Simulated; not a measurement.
# 1T-PbI₂ bilayer: density of states by element and shell

1T-PbI₂ bilayer; a = 4.555 Å in the plane. Computed with PBEsol (a plane-wave cutoff of 420 eV and 6 × 6 × 1 k-points). The curves are smoothed (Gaussian, σ = 0.13 eV). Zero is the top of the valence band.

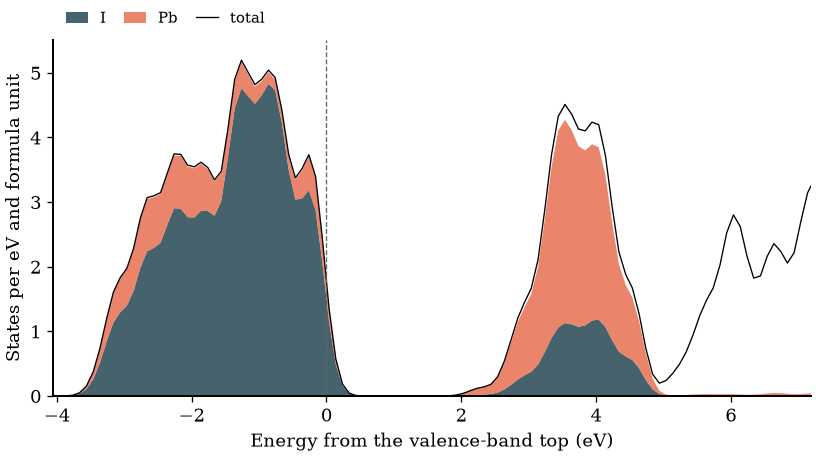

At the top of the valence band, within 1 eV of its edge, the states are nearly all I 5p (91 %). Above the gap of 2.2 eV, the first 1.5 eV of empty states are mostly Pb 6p (71 %) with I 5p (20 %). The highest peak of filled states in the plot, at about −1.3 eV, is almost purely I 5p (91 %).

PBEsol as a rule gives too small a gap. Spin–orbit coupling is left out. It splits the 6p states of Pb by over 1 eV, which narrows such gaps, often by several tenths of an eV.

Measured cost: 24 s on 4 threads of Arm Neoverse V1, shared host (SCF, states at listed k-points, fields at the nuclei and DOS, PBEsol, PbI2, 6 atoms, k-mesh 6×6×1, cutoff 420 eV).
